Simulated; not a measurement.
# Single-point calculation, with input and output: CuI

- system: CuI (P6₃mc, 4 atoms in the cell)
- method: DFT, PBEsol, all-electron LAPW, Dirac equation with spin-orbit coupling; levels and slopes on a fine mesh

The structure derives from an entry of the Crystallography Open Database.

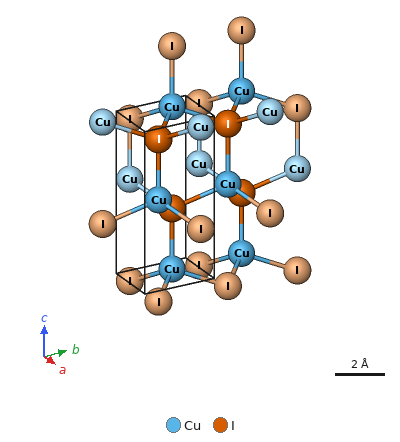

Fig. 1: The structure as given in the input (ball-and-stick view of the cell of the calculation, repeated 1 × 2 × 1, seen slightly off an axis; neighbours outside the cell are drawn fainter). Near neighbours in the crystal (not all of them lie inside the picture): Cu has 4 I at 2.57 Å; I has 4 Cu at 2.57 Å.

### The input
```yaml
crystal:
  lattice:
    - [4.18770764886, 0.0, 0.0]
    - [-2.09385382443, 3.62666120753, 0.0]
    - [0.0, 0.0, 6.89527712179]
  atoms:
    - { symbol: Cu, position: [0.333333333333, 0.666666666667, 0.006208950399] }
    - { symbol: Cu, position: [0.666666666667, 0.333333333333, 0.506208950399] }
    - { symbol: I, position: [0.333333333333, 0.666666666667, 0.378791049601] }
    - { symbol: I, position: [0.666666666667, 0.333333333333, 0.878791049601] }
kpoints:
  mp_grid: { grid: [6, 6, 4] }
scf:
  occupations: { method: fixed }
hamiltonian:
  xc: pbesol
  pseudopotentials: { kind: all_electron, lapw: { basis_error: 0.001 } }
magnetization:
  noncollinear: true
  spin_orbit: true
output:
  forces: true
  stress: true
  eigenvalues: true
  eigenstates:
    nscf_kmesh: { grid: [10, 10, 6] }
    de_dk: true
    e_range: [-9, 11.2196646234]
checkpoint:
  write: ck
  write_wavefunctions: false
```

Run on 1 thread of Intel Xeon @ 2.90GHz (Ice Lake), 64 GiB of memory available, shared host.

Command:
```bash
dft run input.yaml --threads 1 --pin off --max-ram 3072MiB --backend cpu --events-out ev --progress --plain --runs-dir out
```

### Log
```
LAPW: plane waves up to 8.851 Å⁻¹, error target 1.0e-3 eV per atom; Dirac's equation on spinors; Cu in spheres of 1.271 Å, 19 of its electrons in bands; I in spheres of 1.298 Å, 25 of its electrons in bands (how accurate: hamiltonian.pseudopotentials.lapw.basis_error, Limitations)
Engine: dft, x86_64-unknown-linux-gnu
Pseudopotentials: kind: all_electron
Pseudopotential: Cu, LAPW, valence charge 19, lapw/all_electron/dirac/gaussian/Cu, Dirac's equation, gaussian nucleus
Pseudopotential: I, LAPW, valence charge 25, lapw/all_electron/dirac/gaussian/I, Dirac's equation, gaussian nucleus
Functional definition: PBEsol
  exchange = pbesol_x
  correlation = pbesol_c
davidson cushion auto → on  (no smearing: the cushion is to keep the highest requested band from converging to the state above it; pin scf.eigensolver.cushion to override)
non-collinear run that drives no moment, with spin-orbit: no starting moment large enough to seed its density (crystal.atoms[].spin), no starting occupations that ask for one, no magnetisation constraint and no magnetic field, so the semilocal B_xc is pinned to zero
Crystal: 4 atoms, lattice volume = 104.721 Å³
Basis set: ecut = 298.49072603784265 eV, 1225 PW (Γ), exchange–correlation at level 2
Bands: 106, of which v1, the nominal top of the filled ones, is band 88 counted from 1 (87 counted from 0)
Symmetry: 12 space group operations + 12 with time reversal
Magnetic group: BNS 186.204 (UNI 1434), of the structure as read, at distance tolerance 4.7e-5 Å
k-points: 21 of 144 (time reversal used)
Non-local potential: Cu, projectors of the file, none
Non-local potential: I, projectors of the file, none
Initial density: superposition of atomic densities (chi_scale 0.1, normalization cell, long waves kept (reshape's long-wave potential 0.00 eV rms))
Initial wavefunctions: plane waves of lowest kinetic energy (no species holds an atomic orbital)
Functional: x = pbesol(κ = 0.804, μ = 0.12345679012345678), c = pbesol(β = 0.046)
iter 1 solved again at ethr=3.74e-4 eV; its pass at ethr=1.00e-1 eV (dr2=3.29e-1 eV) is discarded
SCF iter   1: F=—  HF=-477265.718238 eV  |F-HF|=—  |Δ(HF+E_count)|=         —  Δρ=1.93e-2  dr2=3.31e-1  dr2_m=0.00e0 (ungated)  ethr=3.74e-4  |M|=0.00e0 ∫|m|=0.00e0 μB  β_m=0.30  ⟨swp⟩=2.8  Hψ=14916  notcnv=0
preconditioner: auto → Resta (q_TF=auto, 2.650 Å⁻¹)  ε∞=6.8  [insulator: Δε(μ)=0.357 eV  Ē_g=9.072 eV  n_scr=34 (ndim 8)  ℏωp=21.8 eV  f_vac=0.187  ε∞_Penn≈6.8]
spin=Noncollinear: Resta preconditioning applied to the charge; magnetization (m_x, m_y, m_z) channels mix plain (no charge-response kernel on spin).
SCF iter   2: F=—  HF=-477265.369395 eV  |F-HF|=—  |Δ(HF+E_count)|=   3.49e-1  Δρ=1.02e-2  dr2=1.38e-1  dr2_m=0.00e0 (ungated)  ethr=3.74e-4  |M|=0.00e0 ∫|m|=0.00e0 μB  β_m=0.25  ⟨swp⟩=3.0  Hψ=7519  notcnv=0
SCF iter   3: F=—  HF=-477265.132622 eV  |F-HF|=—  |Δ(HF+E_count)|=   2.37e-1  Δρ=8.63e-3  dr2=6.10e-2  dr2_m=0.00e0 (ungated)  ethr=1.57e-4  |M|=0.00e0 ∫|m|=0.00e0 μB  β_m=0.54  ⟨swp⟩=3.0  Hψ=6837  notcnv=0
SCF iter   4: F=—  HF=-477265.114487 eV  |F-HF|=—  |Δ(HF+E_count)|=         —  Δρ=2.86e-3  dr2=8.52e-3  dr2_m=0.00e0 (ungated)  ethr=6.93e-5  |M|=0.00e0 ∫|m|=0.00e0 μB  β_m=0.66  ⟨swp⟩=2.0  Hψ=6626  notcnv=0
the basis was enlarged: its passes take 990.4 KiB over the memory plan, 1 of 1 planned eigensolver slots
SCF iter   5: F=—  HF=-477265.111634 eV  |F-HF|=—  |Δ(HF+E_count)|=   2.85e-3  Δρ=6.36e-4  dr2=9.11e-4  dr2_m=0.00e0 (ungated)  ethr=9.69e-6  |M|=0.00e0 ∫|m|=0.00e0 μB  β_m=0.82  ⟨swp⟩=2.1  Hψ=6630  notcnv=0
SCF iter   6: F=—  HF=-477265.111832 eV  |F-HF|=—  |Δ(HF+E_count)|=   1.98e-4  Δρ=2.63e-4  dr2=1.41e-4  dr2_m=0.00e0 (ungated)  ethr=1.04e-6  |M|=0.00e0 ∫|m|=0.00e0 μB  β_m=0.79  ⟨swp⟩=3.0  Hψ=7025  notcnv=0
SCF iter   7: F=—  HF=-477265.111886 eV  |F-HF|=—  |Δ(HF+E_count)|=   5.42e-5  Δρ=1.31e-4  dr2=2.88e-5  dr2_m=0.00e0 (ungated)  ethr=1.61e-7  |M|=0.00e0 ∫|m|=0.00e0 μB  β_m=0.87  ⟨swp⟩=3.2  Hψ=7113  notcnv=0
iter 8 solved again at ethr=1.67e-9 eV; its pass at ethr=3.27e-8 eV (dr2=1.47e-6 eV) is discarded
SCF iter   8: F=—  HF=-477265.111928 eV  |F-HF|=—  |Δ(HF+E_count)|=   4.15e-5  Δρ=2.90e-5  dr2=1.47e-6  dr2_m=0.00e0 (ungated)  ethr=1.67e-9  |M|=0.00e0 ∫|m|=0.00e0 μB  β_m=0.87  ⟨swp⟩=2.0  Hψ=12551  notcnv=0
SCF iter   9: F=—  HF=-477265.111930 eV  |F-HF|=—  |Δ(HF+E_count)|=   2.04e-6  Δρ=1.10e-5  dr2=1.83e-7  dr2_m=0.00e0 (ungated)  ethr=1.67e-9  |M|=0.00e0 ∫|m|=0.00e0 μB  β_m=0.93  ⟨swp⟩=4.0  Hψ=7746  notcnv=0
SCF iter  10: F=—  HF=-477265.111930 eV  |F-HF|=—  |Δ(HF+E_count)|=   2.72e-7  Δρ=2.42e-6  dr2=1.03e-8  dr2_m=0.00e0 (ungated)  ethr=2.08e-10  |M|=0.00e0 ∫|m|=0.00e0 μB  β_m=0.96  ⟨swp⟩=4.0  Hψ=7759  notcnv=0
SCF iter  11: F=—  HF=-477265.111930 eV  |F-HF|=—  |Δ(HF+E_count)|=   8.96e-9  Δρ=1.01e-6  dr2=1.93e-9  dr2_m=0.00e0 (ungated)  ethr=1.32e-11 (applied; sched 1.17e-11)  |M|=0.00e0 ∫|m|=0.00e0 μB  β_m=0.98  ⟨swp⟩=3.4  Hψ=7385  notcnv=0
SCF iter  12: F=—  HF=-477265.111930 eV  |F-HF|=—  |Δ(HF+E_count)|=   3.90e-9  Δρ=7.94e-7  dr2=9.38e-10  dr2_m=0.00e0 (ungated)  ethr=1.25e-11 (applied; sched 2.20e-12)  |M|=0.00e0 ∫|m|=0.00e0 μB  β_m=0.67  ⟨swp⟩=3.0  Hψ=6951  notcnv=0
SCF iter  13: F=—  HF=-477265.111930 eV  |F-HF|=—  |Δ(HF+E_count)|=   4.83e-9  Δρ=2.10e-7  dr2=6.60e-11  dr2_m=0.00e0 (ungated)  ethr=1.18e-11 (applied; sched 1.07e-12)  |M|=0.00e0 ∫|m|=0.00e0 μB  β_m=0.84  ⟨swp⟩=2.1  Hψ=6636  notcnv=0
SCF iter  14: F=—  HF=-477265.111930 eV  |F-HF|=—  |Δ(HF+E_count)|=  3.49e-10  Δρ=4.82e-8  dr2=3.63e-12  dr2_m=0.00e0 (ungated)  ethr=1.18e-11 (applied; sched 1.00e-12)  |M|=0.00e0 ∫|m|=0.00e0 μB  β_m=0.92  ⟨swp⟩=2.0  Hψ=6626  notcnv=0
SCF iter  15: F=-477265.111930 eV  HF=-477265.111930 eV  |F-HF|=5.82e-11  |Δ(HF+E_count)|=    0.00e0  Δρ=1.67e-8  dr2=3.79e-13  dr2_m=0.00e0 (ungated)  ethr=1.18e-11 (applied; sched 1.00e-12)  |M|=0.00e0 ∫|m|=0.00e0 μB  ⟨swp⟩=2.0  Hψ=6626  notcnv=0
SCF 1 converged in 15 iterations: F = -477265.111930 eV  dr2 = 3.79e-13
```

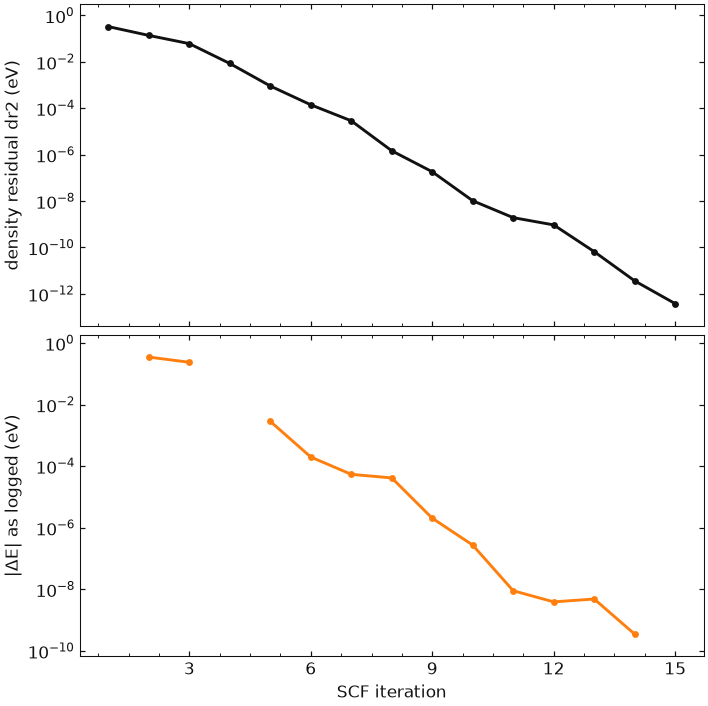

Fig. 2: Convergence of the self-consistent field: density residual dr2 and size of the energy change against the SCF iteration. The residual falls at every step.

```
NSCF: frozen V_eff on 56 k-points
SCF converged after 15 iterations
Magnetization: |M| = 0.0000 μB,  M = (+0.0000, +0.0000, +0.0000) μB
Absolute magnetization: 0.0000 μB (∫|m|)
  site 0: m = (+0.0000, +0.0000, +0.0000) μB, |m| = 0.0000 μB  (R = 1.27 Å)
  site 1: m = (+0.0000, +0.0000, +0.0000) μB, |m| = 0.0000 μB  (R = 1.27 Å)
  site 2: m = (+0.0000, +0.0000, +0.0000) μB, |m| = 0.0000 μB  (R = 1.30 Å)
  site 3: m = (+0.0000, +0.0000, +0.0000) μB, |m| = 0.0000 μB  (R = 1.30 Å)
Free energy (F): -477265.111930 eV
Harris-Foulkes:  -477265.111930 eV  (|F-HF|=5.82e-11)
Internal energy: -477265.111930 eV  (E = F + TS)
E sigma→0 (E₀):  -477265.111930 eV
Fermi energy:    10.323505 eV
--- Per-component energies (eV) ---
  E_band       = -3622.930837
  E_kinetic    = 501966.474945
  E_xc         = -13333.441412
  E_electrostatic = -965898.145463  (all electrons and nuclei)
  E_smearing   = -0.000000  (= −TS)
  E_closure    = 0.000000  (closes the sum)
  E_atoms      = -477252.462264  (free atoms, spherical and without spin; not in F)
  Σ components = -477265.111930   (vs F -477265.111930, Δ=0.00e0)
  Basis errors (estimates in eV, not in F): energy 4.4e-4 per atom: plane waves 4.0e-4 (2.3e-4 summed), levels above the bands 0.0e0, relativity 5.3e-8, radial functions 4.0e-5, core shells 1.9e-8; eigenvalues (radial functions only) 7.5e-7; not estimated: angular momenta, meshes, grids; target (lapw.basis_error) 1.0e-3; muffin-tin radii Cu 1.271 Å, I 1.298 Å
--- Forces (eV/Å), atoms counted from 1 ---
  atom   1  Cu    -0.00000000     0.00000000     0.00208359
  atom   2  Cu    -0.00000000    -0.00000000     0.00208359
  atom   3  I      0.00000000     0.00000000    -0.00208362
  atom   4  I      0.00000000    -0.00000000    -0.00208362
  max |Σ_I F_I| component: 5.53e-8 eV/Å
--- Stress (GPa, compression-positive) ---
        0.092936       0.000000       0.000000
        0.000000       0.092936       0.000000
        0.000000       0.000000       0.100242
  P = ⅓ Tr σ = 0.0954 GPa (0.954 kbar)
--- Band table (eV; the first three rows and the last of 21) ---
  k-point 0: bands = ["-165.5988", "-165.5988", "-165.5988", "-165.5988", "-120.3507", "-120.3507", "-120.3507", "-120.3507", "-109.3796", "-109.3796", "-109.3796", "-109.3796", "-109.3772", "-109.3772", "-109.3772", "-109.3772", "-101.3090", "-101.3090", "-101.3090", "-101.3090", "-60.6294", "-60.6294", "-60.6294", "-60.6294", "-58.0401", "-58.0401", "-58.0400", "-58.0400", "-58.0383", "-58.0383", "-58.0383", "-58.0383", "-36.6572", "-36.6572", "-36.6570", "-36.6570", "-36.6545", "-36.6545", "-36.6544", "-36.6544", "-34.9443", "-34.9443", "-34.9441", "-34.9441", "-34.9397", "-34.9397", "-34.9393", "-34.9393", "-34.9384", "-34.9384", "-34.9384", "-34.9384", "-4.2334", "-4.2334", "-3.5861", "-3.5861", "4.0388", "4.0388", "5.8018", "5.8018", "6.0613", "6.0613", "6.3513", "6.3513", "6.3676", "6.3676", "6.4026", "6.4026", "7.8980", "7.8980", "7.9222", "7.9222", "7.9307", "7.9307", "8.1018", "8.1018", "8.1578", "8.1578", "9.2634", "9.2634", "9.4200", "9.4200", "9.8041", "9.8041", "10.2617", "10.2617", "10.3235", "10.3235", "11.3707", "11.3707", "12.1544", "12.1544", "14.8792", "14.8792", "14.9297", "14.9297", "15.0545", "15.0545", "16.0931", "16.0931", "16.1714", "16.1714", "18.1110", "18.1110", "18.1484", "18.1484"]
  k-point 1: bands = ["-165.5988", "-165.5988", "-165.5988", "-165.5988", "-120.3507", "-120.3507", "-120.3507", "-120.3507", "-109.3796", "-109.3796", "-109.3796", "-109.3796", "-109.3772", "-109.3772", "-109.3772", "-109.3772", "-101.3090", "-101.3090", "-101.3090", "-101.3090", "-60.6294", "-60.6294", "-60.6294", "-60.6294", "-58.0401", "-58.0401", "-58.0401", "-58.0401", "-58.0383", "-58.0383", "-58.0383", "-58.0383", "-36.6572", "-36.6572", "-36.6570", "-36.6570", "-36.6545", "-36.6545", "-36.6544", "-36.6544", "-34.9443", "-34.9443", "-34.9442", "-34.9442", "-34.9397", "-34.9397", "-34.9394", "-34.9394", "-34.9384", "-34.9384", "-34.9384", "-34.9384", "-4.1495", "-4.1495", "-3.6938", "-3.6938", "4.3200", "4.3200", "5.6264", "5.6264", "6.0637", "6.0637", "6.2065", "6.2065", "6.3683", "6.3683", "6.3928", "6.3928", "7.9453", "7.9453", "7.9461", "7.9461", "7.9527", "7.9527", "8.0798", "8.0798", "8.2691", "8.2691", "9.3488", "9.3488", "9.3606", "9.3606", "9.5385", "9.5385", "9.8893", "9.8893", "10.1749", "10.1749", "12.1926", "12.1926", "12.2606", "12.2606", "14.8167", "14.8167", "14.9876", "14.9876", "15.0271", "15.0271", "15.7984", "15.7984", "15.8656", "15.8656", "17.1811", "17.1811", "18.2206", "18.2206"]
  k-point 2: bands = ["-165.5988", "-165.5988", "-165.5988", "-165.5988", "-120.3507", "-120.3507", "-120.3507", "-120.3507", "-109.3796", "-109.3796", "-109.3796", "-109.3796", "-109.3772", "-109.3772", "-109.3772", "-109.3772", "-101.3090", "-101.3090", "-101.3090", "-101.3090", "-60.6294", "-60.6294", "-60.6294", "-60.6294", "-58.0401", "-58.0401", "-58.0401", "-58.0401", "-58.0383", "-58.0383", "-58.0383", "-58.0383", "-36.6571", "-36.6571", "-36.6571", "-36.6571", "-36.6544", "-36.6544", "-36.6544", "-36.6544", "-34.9442", "-34.9442", "-34.9442", "-34.9442", "-34.9395", "-34.9395", "-34.9395", "-34.9395", "-34.9384", "-34.9384", "-34.9384", "-34.9384", "-3.9334", "-3.9334", "-3.9334", "-3.9334", "4.9994", "4.9994", "4.9994", "4.9994", "6.0893", "6.0893", "6.0893", "6.0893", "6.3760", "6.3760", "6.3760", "6.3760", "7.9688", "7.9688", "7.9688", "7.9688", "8.0204", "8.0204", "8.0204", "8.0204", "8.6793", "8.6793", "8.6793", "8.6793", "9.5851", "9.5851", "9.5851", "9.5851", "9.8420", "9.8420", "9.8420", "9.8420", "12.5033", "12.5033", "12.5033", "12.5033", "15.3023", "15.3023", "15.3023", "15.3023", "15.3579", "15.3579", "15.3579", "15.3579", "15.5993", "15.5993", "15.5993", "15.5993", "18.8011", "18.8011"]
  k-point 20: bands = ["-165.5988", "-165.5988", "-165.5988", "-165.5988", "-120.3507", "-120.3507", "-120.3507", "-120.3507", "-109.3796", "-109.3796", "-109.3796", "-109.3796", "-109.3772", "-109.3772", "-109.3772", "-109.3772", "-101.3090", "-101.3090", "-101.3090", "-101.3090", "-60.6294", "-60.6294", "-60.6294", "-60.6294", "-58.0401", "-58.0401", "-58.0401", "-58.0401", "-58.0384", "-58.0384", "-58.0384", "-58.0384", "-36.6571", "-36.6571", "-36.6570", "-36.6570", "-36.6542", "-36.6542", "-36.6542", "-36.6542", "-34.9440", "-34.9440", "-34.9440", "-34.9440", "-34.9396", "-34.9396", "-34.9395", "-34.9395", "-34.9380", "-34.9380", "-34.9380", "-34.9380", "-3.4043", "-3.4043", "-3.4014", "-3.4014", "4.1908", "4.1908", "4.4701", "4.4701", "5.0974", "5.0974", "5.5525", "5.5525", "6.2820", "6.2820", "6.4234", "6.4234", "7.7611", "7.7611", "7.9724", "7.9724", "7.9915", "7.9915", "8.0989", "8.0989", "8.1442", "8.1442", "8.3158", "8.3158", "8.3218", "8.3218", "8.4334", "8.4334", "8.9048", "8.9048", "8.9223", "8.9223", "13.3368", "13.3368", "13.3919", "13.3919", "14.9736", "14.9736", "15.1254", "15.1254", "15.9261", "15.9261", "16.2214", "16.2214", "17.8628", "17.8628", "17.9803", "17.9803", "18.2977", "18.2977"]
--- Fermi surface from the table of eigenstates not read: on its mesh, or on one of the eight of every second point, the electrons fill whole bands (an insulator's do; a metal wants a denser output.eigenstates.nscf_kmesh) ---
```

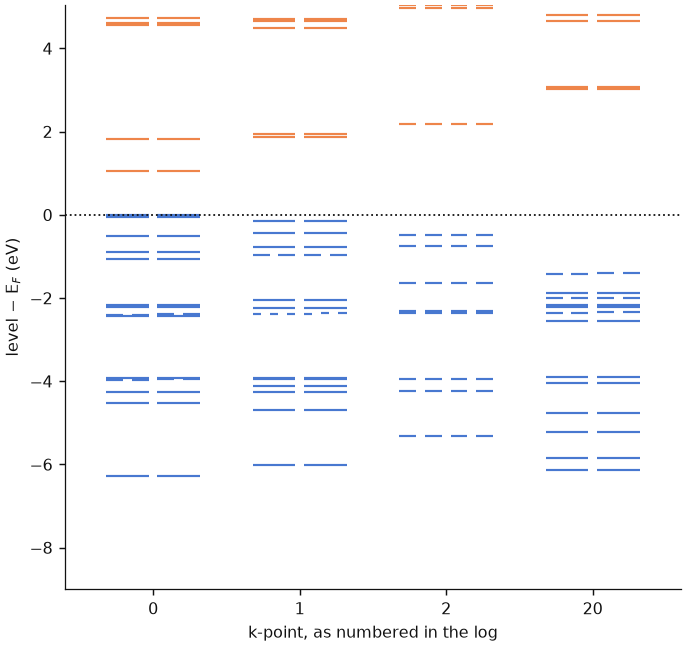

Fig. 3: Kohn–Sham levels near the Fermi level (dotted) at the few k-points that the log prints; levels within 0.02 eV of each other stand side by side. Among these points the highest filled and lowest empty levels are 1.05 eV apart, which is the gap on the mesh.

### Key numbers

| quantity | value |
| --- | --- |
| outcome | converged |
| space group (tolerance 0.01 Å) | P6₃mc (186) |
| electrons in bands (core shells apart) | 88 |
| free energy | −477265.1119 eV |
| Fermi energy | 10.324 eV |
| gap on the k-point mesh | 1.05 eV |
| net moment of the cell | 0.00 μB |
| integrated absolute moment | 0.00 μB |
| pressure | 0.10 GPa |
| largest force (length of the vector) | 0.002 eV/Å |
| wall time | 9.1 min |
| peak memory | 1.2 GiB |
